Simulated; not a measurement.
**A Fermi-surface study of ZrAu (P4/mmm)**

Input file:

```yaml
crystal:
  lattice:
    - [3.16565572, 0.0, 0.0]
    - [0.0, 3.16565572, 0.0]
    - [0.0, 0.0, 3.91754428]
  atoms:
    - { symbol: Zr, position: [0.0, 0.0, 0.0] }
    - { symbol: Au, position: [0.5, 0.5, 0.5] }
basis:
  ecutwfc: 420
kpoints:
  mp_grid: { grid: [12, 12, 10] }
hamiltonian:
  xc: pbesol
  pseudopotentials: { kind: paw_fr }
scf:
  occupations: { method: gaussian, width: 0.05 }
output:
  forces: true
  eigenvalues: true
  eigenstates:
    nscf_kmesh: { grid: [20, 20, 16] }
    top_band: c12
    de_dk: true
    localisation: true
  stress: true
checkpoint:
  write: ck
  compress: false
  write_wavefunctions: false
  write_every: 100000
magnetization:
  noncollinear: true
  spin_orbit: true
```

Launched as:

```sh
dft run input.yaml --threads 1 --pin off --max-ram 3072MiB --backend cpu --events-out ev --progress --plain --runs-dir out
```

Method: DFT PBEsol, spin-orbit coupling, plane waves, PAW; levels and slopes on a dense k mesh at the converged density. Non-magnetic. With an inversion centre and no moment every band is doubly degenerate; a pair is shown and named once. The levels come from a k mesh of 20×20×16 points. The geometry was not relaxed (residual pressure −5 GPa). The cell comes from a database of computed structures, not from a measurement.

### 1. The sheets

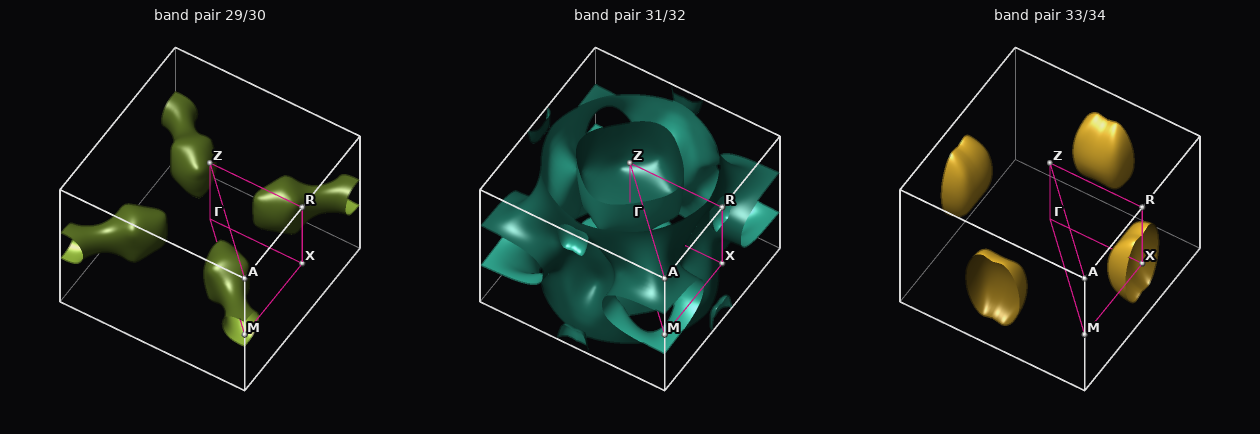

Computed Fermi surface of this crystal. Each panel holds one band. The brighter face of a sheet looks towards empty states.

Summarise the topology of this Fermi surface.

Answer. Three doubly degenerate bands cross the Fermi level; this is a three-dimensional metal.

Band pair 29/30: one hole pocket centred at M (6.6 % of the zone).
Band pair 31/32: one electron pocket centred at Z (13 % of the zone), two hole pockets centred at R (each 0.31 % of the zone) and a multiply connected open sheet, with filled and empty regions both running through the repeated zones in all directions (the band is filled at Z, A and X and empty at Γ, M and R).
Band pair 33/34: two electron pockets centred at X (each 2.7 % of the zone).
A pocket cut by a face of the zone is counted once with the part on the opposite face.
The shape of the surface of band pair 31/32 changes its kind within 0.03 eV of this level, so small parts may appear, vanish, join or separate.

What does the calculation give for N(E_F) and the Drude plasma frequency?

Answer. The density of states at the Fermi level is 2.3 states/eV per primitive cell. The intraband plasma frequencies along the cartesian axes x, y and z of the cell as given are 6.4, 6.4 and 5.6 eV.

### 2. Cuts and bands

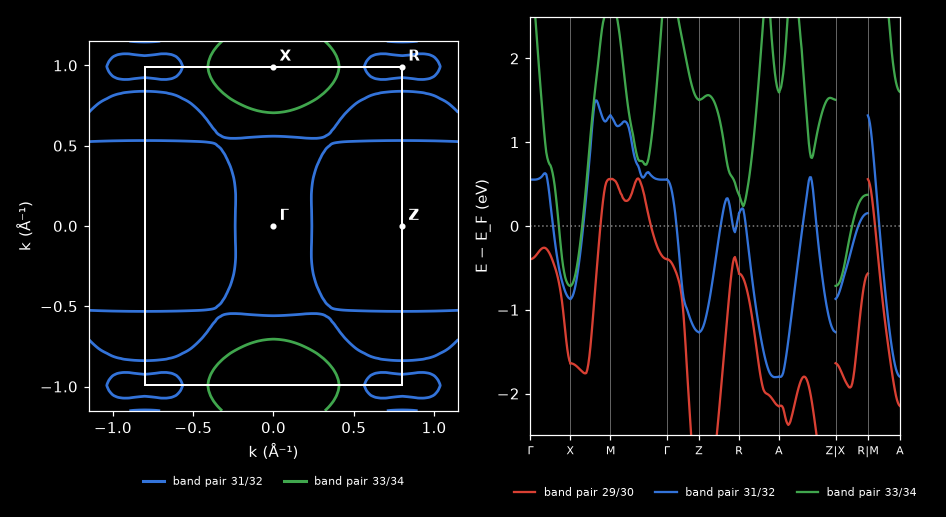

This crystal: cut through the Fermi surface in the plane through Γ, Z and R, and the bands that cross the Fermi level.

Give each band's level at the labelled points, in eV from the Fermi level.

Answer.
```json
{"band": "band pair 29/30", "Γ": "−0.40", "Z": "below", "M": "+0.56", "A": "−2.15", "R": "−0.57", "X": "−1.64"}
{"band": "band pair 31/32", "Γ": "+0.55", "Z": "−1.27", "M": "+1.32", "A": "−1.80", "R": "+0.15", "X": "−0.87"}
{"band": "band pair 33/34", "Γ": "above", "Z": "+1.51", "M": "above", "A": "+1.60", "R": "+0.37", "X": "−0.71"}
```

Negative values are filled states; "above" and "below" lie outside the plotted window.

### 3. Weight on the atoms

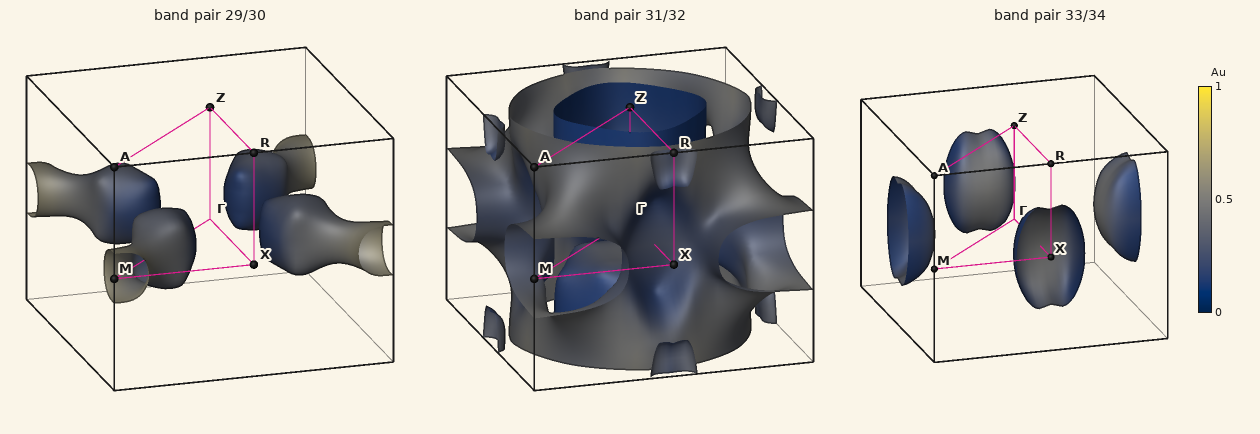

Fermi surface of this crystal, coloured by the weight of the states on Au (Voronoi cells).

How much Au character do the sheets have, and what else?

Answer. Band pair 29/30: Zr (64 %) and Au (36 %). Band pair 31/32: Zr (70 %) and Au (30 %). Band pair 33/34: Zr (69 %) and Au (31 %).

### 4. Quantum oscillations

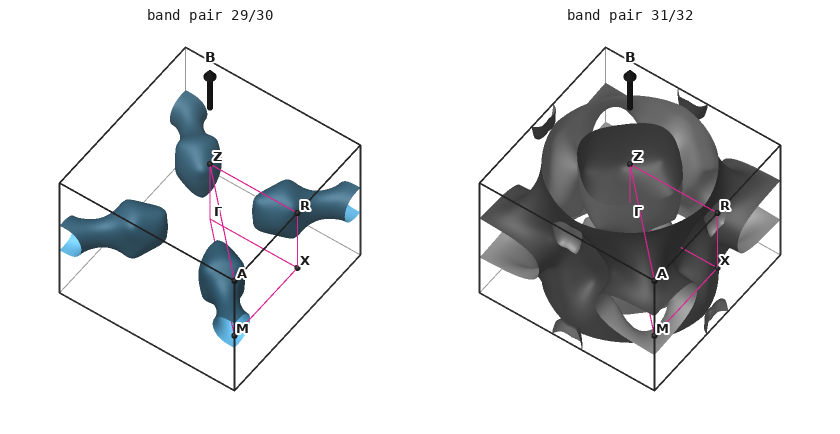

Bands of this crystal with a closed pocket at the Fermi level (other bands may have more); the arrow B points along [001]. Each panel holds one band. The brighter face of a sheet looks towards empty states. Conventional cell: a = 3.17 Å, b = 3.17 Å, c = 3.92 Å, α = 90.00°, β = 90.00°, γ = 90.00°.

Estimate the largest cross-section normal to [001], and the quantum-oscillation frequency for a field along [001], of the pocket of band pair 29/30 at M and the pocket of band pair 31/32 at Z.

Answer. The hole pocket of band pair 29/30 at M: about 1.1 Å⁻², so F = ħA/2πe ≈ 12 kT; it holds 0.13 holes per cell. The electron pocket of band pair 31/32 at Z: about 0.80 Å⁻², so F = ħA/2πe ≈ 8.4 kT; it holds 0.25 electrons per cell.

The mesh is coarse (steps of 0.10 Å⁻¹). Necks and pockets thinner than about two mesh steps aren't resolved, so separate pockets may in truth be joined.

Time for the whole run: 4.6 min on 1 thread of Arm Neoverse V2, with other jobs on the host, peak memory 1.1 GiB.
